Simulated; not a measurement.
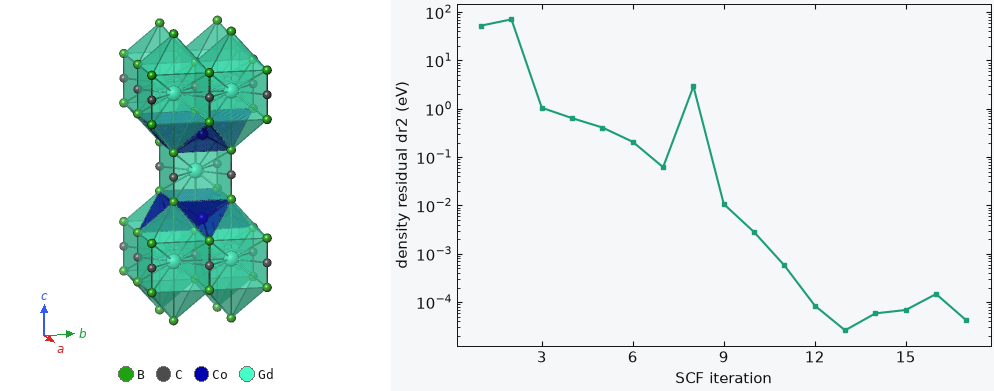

Beside the plot: the structure in its conventional cell.

The plot shows the SCF iterations of a calculation: density residual dr2.

GdCo2B2C (6 atoms in the cell), run with an electronic-structure code.

```
crystal:
  lattice:
    - [-1.7812596938, 1.7812596938, 5.140140758]
    - [1.7812596938, -1.7812596938, 5.140140758]
    - [1.7812596938, 1.7812596938, -5.140140758]
  atoms:
    - { symbol: B, position: [0.6468749262, 0.6468749262, 0.0] }
    - { symbol: B, position: [0.3531250738, 0.3531250738, 0.0] }
    - { symbol: C, position: [0.5, 0.5, 0.0] }
    - { symbol: Co, position: [0.25, 0.75, 0.5], spin: 0.16, spin_axis: [0, 0, -1] }
    - { symbol: Co, position: [0.75, 0.25, 0.5], spin: 0.16, spin_axis: [0, 0, -1] }
    - { symbol: Gd, position: [0.0, 0.0, 0.0], spin: 7.51, spin_axis: [0, 0, 1] }
basis:
  ecutwfc: 420
kpoints:
  mp_grid: { grid: [12, 12, 12] }
hamiltonian:
  xc: pbe
  pseudopotentials: { kind: paw_fr }
scf:
  occupations: { method: gaussian, width: 0.05 }
  lower_state_search: "off"
  convergence: { dr2_threshold: 1.0e-09 }
output:
  forces: true
  eigenvalues: true
  stress: true
magnetization:
  noncollinear: true
  spin_orbit: true
```

Launched with:
```bash
dft run input.yaml --threads 8 --pin off --max-ram 14336MiB --backend cpu --events-out ev --progress --plain --runs-dir out
```

Q: Did the calculation converge?

A: It was still iterating, at step 17, when the time limit ended it. The residual comes down slowly and unevenly, and has reached only 4 × 10⁻⁵ when the run stops. The program keeps the magnetisation out of the quasi-Newton mixer until iteration 6 and then restarts the mixer with it. From the first spectrum the program read the system as a metal and chose the Kerker preconditioner.

Run time: the run behind this (6 atoms in its input) was stopped at its time limit after 56 s of wall time on 8 threads of Arm Neoverse V2, with a peak memory of 2.1 GiB. The host was shared with other jobs. The program was a development build.
